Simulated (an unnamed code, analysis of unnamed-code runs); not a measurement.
**V_O (site 2) in Li2Si2O5 (Ccc2): charge-transition levels and formation energies**

Charge states of V_O (site 2) in Li2Si2O5 (Ccc2), set against the band edges. Model: a cell of 144 host atoms with 1 O taken out.

Program: the unnamed code. Level of theory: place-levels on PBEsol runs: charge-transition levels and formation energies with image-charge correction and potential alignment at the atomic sites. Results are calculated unless marked as measured.

**1. Set-up**

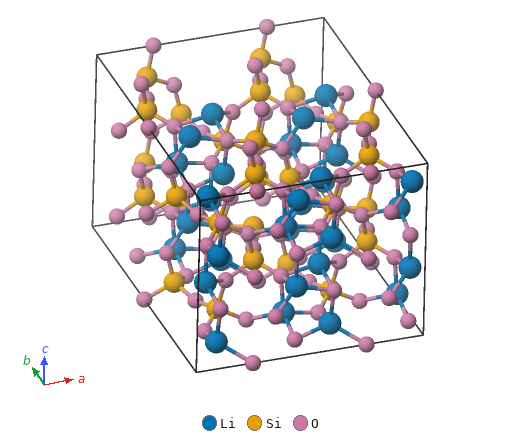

The starting structure, seen slightly off an axis (lithium blue, silicon orange, oxygen pink). Bonds to atoms that aren't drawn are left out. Some periodic images of atoms are drawn too.

The cell holds 143 atoms: 32 Li, 32 Si and 79 O. Cell: a = 11.652 Å, b = 14.671 Å, c = 9.579 Å, α = 90.0°, β = 90.0°, γ = 90.0°. It derives from Li2Si2O5 (space group Ccc2). Nearest the centre at fractional (0.453, 0.363, 0.465): Si16 at 1.66 Å, Si118 at 1.66 Å, Li39 at 2.04 Å, O102 at 2.64 Å, O138 at 2.64 Å, O132 at 2.65 Å, O24 at 2.67 Å, O22 at 2.67 Å.

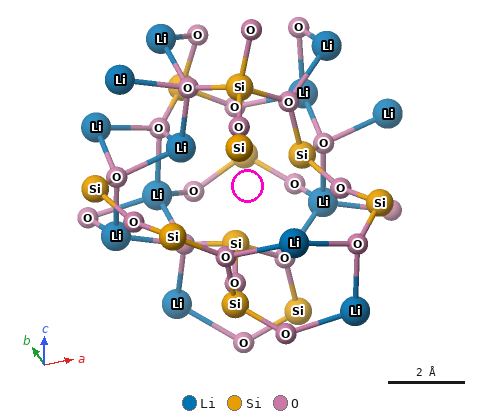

The atoms within 5 Å of the centre. A ring marks the centre wherever it is empty.

Screening for the image-charge correction: ε∞ = (2.52, 2.54, 2.57), ε0 = (5.05, 4.97, 5.61), from a response run on this crystal (DFPT, PBEsol) at that run's own cell.

The cell's shortest repeat is 9.6 Å.

**2. The runs of each charge state**

A transition level is the Fermi level at which two charge states cost the same, so each charge needs its own total energy, at its own relaxed structure.

Each atom starts 0.08 Å or so off its site in a random direction. Forces are taken at the zone centre alone. The cell holds 1 electron fewer than the neutral one, with a uniform background that keeps it neutral on the whole. The electron count is odd, so at least one spin is unpaired; this run locks the moment at 1 μB.

The sampling was tested on the host first: at the k-points planned (1x1x1 Gamma-centred) its energy lies 0.001 eV an atom from the dense-mesh value, under the bound of 0.02 eV set for this test; that bounds the host's error, not the defect's.

One state's input; the others differ in charge, spin, start and seed, and in occupations where the table says so.

The input, qp1_M1.relax_smeared/input.yaml:

```yaml
crystal:
  lattice:
    - [-5.82605845, 0.0, 0.0]
    - [0.0, 14.67097031, 0.0]
    - [0.0, 0.0, -4.78970753]
  atoms:
    - { symbol: Li, position: [0.1520884, 0.05748751, 0.5963174] }
    - { symbol: Li, position: [0.6520884, 0.55748751, 0.5963174] }
    - { symbol: Li, position: [0.1520884, 0.94251249, 0.0963174] }
    - { symbol: Li, position: [0.6520884, 0.44251249, 0.0963174] }
    - { symbol: Li, position: [0.3479116, 0.55748751, 0.0963174] }
    - { symbol: Li, position: [0.8479116, 0.05748751, 0.0963174] }
    - { symbol: Li, position: [0.3479116, 0.44251249, 0.5963174] }
    - { symbol: Li, position: [0.8479116, 0.94251249, 0.5963174] }
    - { symbol: Si, position: [0.34408784, 0.14774883, 0.09358496] }
    - { symbol: Si, position: [0.84408784, 0.64774883, 0.09358496] }
    - { symbol: Si, position: [0.15591216, 0.35225117, 0.09358496] }
    - { symbol: Si, position: [0.65591216, 0.85225117, 0.09358496] }
    - { symbol: Si, position: [0.15591216, 0.64774883, 0.59358496] }
    - { symbol: Si, position: [0.65591216, 0.14774883, 0.59358496] }
    - { symbol: Si, position: [0.34408784, 0.85225117, 0.59358496] }
    - { symbol: Si, position: [0.84408784, 0.35225117, 0.59358496] }
    - { symbol: O, position: [0.33174718, 0.57100984, 0.49888785] }
    - { symbol: O, position: [0.83174718, 0.07100984, 0.49888785] }
    - { symbol: O, position: [0.33174718, 0.42899016, 0.99888785] }
    - { symbol: O, position: [0.83174718, 0.92899016, 0.99888785] }
    - { symbol: O, position: [0.25, 0.75, 0.53445223] }
    - { symbol: O, position: [0.75, 0.25, 0.53445223] }
    - { symbol: O, position: [0.16825282, 0.92899016, 0.49888785] }
    - { symbol: O, position: [0.66825282, 0.42899016, 0.49888785] }
    - { symbol: O, position: [0.25, 0.25, 0.03445223] }
    - { symbol: O, position: [0.75, 0.75, 0.03445223] }
    - { symbol: O, position: [0.40512966, 0.8628393, 0.93031634] }
    - { symbol: O, position: [0.90512966, 0.3628393, 0.93031634] }
    - { symbol: O, position: [0.40512966, 0.1371607, 0.43031634] }
    - { symbol: O, position: [0.90512966, 0.6371607, 0.43031634] }
    - { symbol: O, position: [0.09487034, 0.3628393, 0.43031634] }
    - { symbol: O, position: [0.59487034, 0.8628393, 0.43031634] }
    - { symbol: O, position: [0.09487034, 0.6371607, 0.93031634] }
    - { symbol: O, position: [0.59487034, 0.1371607, 0.93031634] }
    - { symbol: O, position: [0.16825282, 0.07100984, 0.99888785] }
    - { symbol: O, position: [0.66825282, 0.57100984, 0.99888785] }
  supercell: [2, 1, 2]
  defects: [{ vacancy: 27 }]
total_charge: 1
basis:
  ecutwfc: 420
  xc_grid: 2
hamiltonian:
  xc: pbesol
kpoints:
  mp_grid: { grid: [1, 1, 1] }
magnetization:
  spin_polarized: true
  initial_magnetization: 1
  spin_locking: { lock_magnetization: hard }
scf:
  occupations: { method: fermi_dirac, width: 0.01 }
  max_iter: 80
output:
  forces: true
  charged_corrections: { epsilon: [2.52, 2.54, 2.57], static_epsilon: [5.05, 4.97, 5.61] }
relax:
  f_tol: 0.01
  max_steps: 80
  random_displacement: { amplitude: 0.08, seed: 7 }
checkpoint:
  write: "../qp1_M1.relax_smeared.run"
  compress: false
  write_wavefunctions: true
  write_every: 100000
```

Launch:

```bash
$ dft run input.yaml --threads 4 --pin off --max-ram 7536MiB --backend cpu --events-out ev --progress --plain --runs-dir out
```

The run of this state that the levels use, under PBEsol:

The input, qp1_M1.point/input.yaml:

```yaml
crystal:
  checkpoint: "../qp1_M1.relax_smeared.run"
  host: checkpoint
total_charge: 1
basis:
  ecutwfc: 420
  xc_grid: 2
hamiltonian:
  xc: pbesol
kpoints:
  mp_grid: { grid: [1, 1, 1] }
magnetization:
  spin_polarized: true
  initial_magnetization: 1
  spin_locking: { lock_magnetization: hard }
scf:
  occupations: { method: fermi_dirac, width: 0.01 }
  max_iter: 80
output:
  forces: true
  eigenvalues: true
  charged_corrections:
    epsilon: [2.52, 2.54, 2.57]
    static_epsilon: [5.05, 4.97, 5.61]
    defect_position: [0.452565, 0.362839, 0.465158]
  eigenstates: { localisation: true }
  populations: true
  efg: {}
  band_densities: [{ bands: [v1, v1] }, { bands: [c1, c1] }]
  write_density: true
  write_potential: true
  volumetric_format: npy
checkpoint:
  read: "../qp1_M1.relax_smeared.run"
  write: "../qp1_M1.point.run"
  compress: false
  write_wavefunctions: false
  write_every: 100000
```

Relaxations under PBEsol at the zone centre alone; times on 4 threads of Intel Xeon Platinum 8488C (Sapphire Rapids), shared host:

```csv
charge,moment (μB),occupations,outcome,steps,largest displacement against the far atoms (Å),time
+1,1,fermi-dirac,converged,10,0.28,3.8 min
0,0,fermi-dirac,converged,8,0.35,93 s
```

Single points under PBEsol at the zone centre alone; times on 4 threads of Intel Xeon Platinum 8488C (Sapphire Rapids), shared host:

| charge | moment (μB) | occupations | outcome | time |
| --- | --- | --- | --- | --- |
| +1 | 1 | fermi-dirac | converged | 38 s |
| 0 | 0 | fermi-dirac | converged | 13 s |

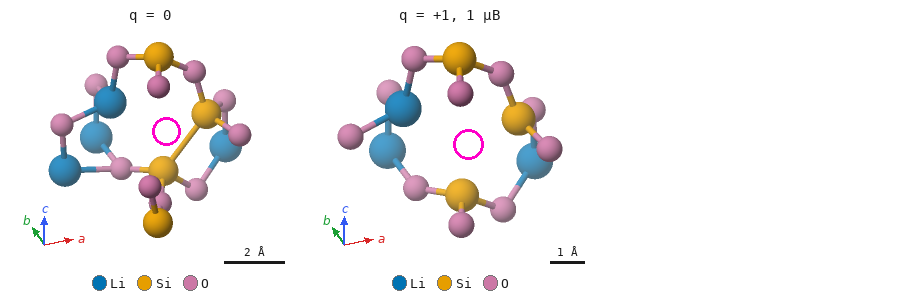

The structures near the centre after relaxation with PBEsol, by charge. A ring marks the centre wherever it is empty.

Distances (Å) from the ideal centre to the nearest atoms after relaxation with PBEsol:

```
charge  moment (μB)       1.       2.       3.      4.      5.      6.
     0            0  Si 1.43  Si 1.48  Li 2.15  O 2.35  O 2.37  O 2.51
    +1            1  Si 1.63  Si 1.71  Li 2.23  O 2.42  O 2.49  O 2.53
```

**3. Placing the levels, PBEsol**

A charged cell interacts with its images and the background, and its potential has another zero than the host's. place-levels removes the first by a point-charge model, screened by the static dielectric constant since the ions have relaxed around the charge, and the second by comparing potentials at atoms far from the defect.

The host is a run of the defect-free crystal in the same cutoffs, grids and k-points, so that basis and sampling errors cancel in part in the differences. Its band edges come from a run of the primitive cell that searches the zone for them. The host is run in a cell of 36 atoms on a matching mesh. Chemical potentials are energies per atom of O (O2 molecule), run with the same functional and cutoff.

The input, levels.point.yaml:

```yaml
host:
  run: host.point.run
  levels_from: { run: edges.point.run }
states: [qp1_M1.point.run, q0.point.run]
geometry_from:
  qp1_M1.point.run: qp1_M1.relax_smeared.run
  q0.point.run: q0.relax_smeared.run
  host.point.run: host.relax.run
chemical_potentials:
  O:
    energy: -558.282649
    dataset: "<sha256 of the dataset>"
epsilon: [2.52, 2.54, 2.57]
static_epsilon: [5.05, 4.97, 5.61]
vertical:
  - { from: qp1_M1.point.run, to: qp1_M1.point_neutral.run }
```

Launch:

```bash
$ dft place-levels levels.point.yaml -- --threads 4 --pin off --max-ram 7536MiB
```

Numbers of over 12 decimals in the logs are rounded to 6 here.

Output:

```text
[... repeated set-up lines and file paths are left out, and long positions are rounded to six places ...]
(+1/0) 0.448 eV above the valence edge, 4.759 eV under the conduction edge
formation energy of charge +1: +5.178 eV with the Fermi level at the valence edge
formation energy of charge 0: +5.626 eV with the Fermi level at the valence edge
vertical +1 to 0: no energy, since no alignment is typed
  the change from vertical[0].from (qp1_M1.point.run) to vertical[0].to (qp1_M1.point_neutral.run): by its potential at epsilon [2.52, 2.54, 2.57] it stands at 0.494 0.349 0.431, with an rms radius of about 1.8 Å (1.1 0.6 1.2 Å across the planes of the cell's [...]
  edges by pbesol of host.levels_from (edges.point.run), its mesh sampled to repeats of 28.74 Å (the valence edge +0.005 eV and the conduction edge -0.001 eV from those of the host's own run), gap 5.207 eV; the host is sampled to repeats of 9.58 Å
  the defect's cells are sampled to repeats of 9.58 Å, like sampling
  charge +1: -70871.4319 eV with its correction of +0.224 eV, at epsilon [5.05, 4.97, 5.61], aligned at sites: -0.0881 eV, mean over 103 atomic sites at or beyond 4.79 Å from the defect at [0.4526, 0.3628, 0.4652], with -0.016599 for the charge's moments and [...]
  charge 0: +0.000 eV for its dipole among its images, +0.001 omitted
  of states[0] (qp1_M1.point.run): its only k-point is the zone centre, where a defect's energies can be off by tenths of an eV or more: see "From the zone centre to a mesh" in the quickstart; stability_check_not_made
  of states[1] (q0.point.run): its only k-point is the zone centre, where a defect's energies can be off by tenths of an eV or more: see "From the zone centre to a mesh" in the quickstart; [...]
  of vertical[0].from (qp1_M1.point.run): its only k-point is the zone centre, where a defect's energies can be off by tenths of an eV or more: see "From the zone centre to a mesh" in the quickstart; stability_check_not_made
  of vertical[0].to (qp1_M1.point_neutral.run): its only k-point is the zone centre, where a defect's energies can be off by tenths of an eV or more: see "From the zone centre to a mesh" in the quickstart
```

It took 0.3 s on 4 threads of Intel Xeon Platinum 8488C (Sapphire Rapids), shared host.

Levels between the charges placed, in eV above the valence top:

```
        gap (eV)  (+1/0)
PBEsol      5.21    0.45
```

Corrections by state:

```
charge  moment (μB)  image terms and alignment (eV)  band filling (eV)                               ε used  over the lowest of its charge, as the program ranks them, band filling apart (eV)
    +1          1.0                           0.224                  -  principal values (4.97, 5.05, 5.61)                                                                              0.000
     0          0.0                           0.000                  -                                    -                                                                              0.000
```

The charged structures listed were also run neutral, and place-levels reads from each pair, by the potential or the spins, how wide the charge is by which they differ; that can be the carrier of either run.

| charge | rms radius (Å) | spread where it is widest against the cell (Å) | wide from (Å) | reading |
| --- | --- | --- | --- | --- |
| +1 | 1.8 | 1.21 | 1.66 | narrow |

The neutral runs of these pairs need not share the spin of the lowest neutral state, and very wide values only mean spread over the cell.

From the program's caveats on the states, each cut to its opening words:

- charge +1 (1 μB), 0: its only k-point is the zone centre, where a defect's energies can be off by tenths of an eV or more
- charge +1 (1 μB): flagged: stability check not made
- charge 0: its displacements don't fall off away from the defect: farther atoms stand 0.013 Å off the host's places

Chemical potentials of the elements' reference phases, run alike. Formation energy by charge state (elemental references; gap 5.21 eV):

```
charge  at valence top (eV)  at conduction bottom (eV)  correction included (eV)
    +1                 5.18                      10.39                      0.22
     0                 5.63                       5.63                      0.00
```

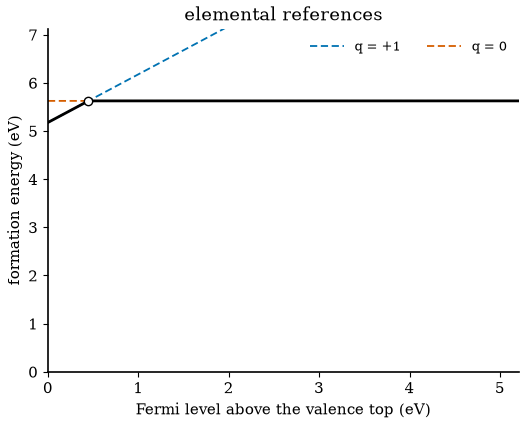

Formation energy against Fermi level; the thick line follows the lowest charge state and circles mark the transition levels.

**4. Results**

```json
{
 "gap of the host": "5.21 eV (PBEsol)",
 "level (plus 1/0)": "0.45 eV above the valence top",
 "lowest of the charges placed, just above the valence top (0.02 eV)": "+1",
 "lowest of the charges placed, just below the conduction bottom (0.02 eV)": "0",
 "lowest formation energy at mid-gap of the charges run, elemental references": "5.63 eV"
}
```

**Reading.** Of the charges placed (0 and +1), the lowest changes at 0.45 eV (+1/0) above the valence top, in a gap of 5.21 eV. Charges above +1 and below 0 were not placed, so these runs say nothing of levels that involve them. States placed: +1 at 1 μB; 0 at 0 μB. Other spin states or structures, where not listed, weren't placed. Limits: sampling at the zone centre alone can move energies of charged and open-shell states by tenths of an eV or more in cells of this size; PBEsol makes the gap too small and tends to spread out bound carriers; where a gas molecule sets a chemical potential or the host's formation energy, its binding is uncorrected.

[Logs are printed without paths, hosts, clocks, repeated set-up lines and the standing remarks that a program may print on its own settings, such as how far it seeks lower states.]

[Hosts, paths, dates, database ids (printed as entryN), source tags and the programs' standing remarks are cut or masked in the printed files.]

[Where a table of states has a column of steps, it counts the stored structures, which are thinned; the runs took as many ionic steps or more.]

[A defect's name tells the site on which it was built; relaxed atoms can leave that site.]

[For some hosts the program warned that the k-mesh of the response run may be too coarse for force constants and the static dielectric constant; such warnings are not shown here.]
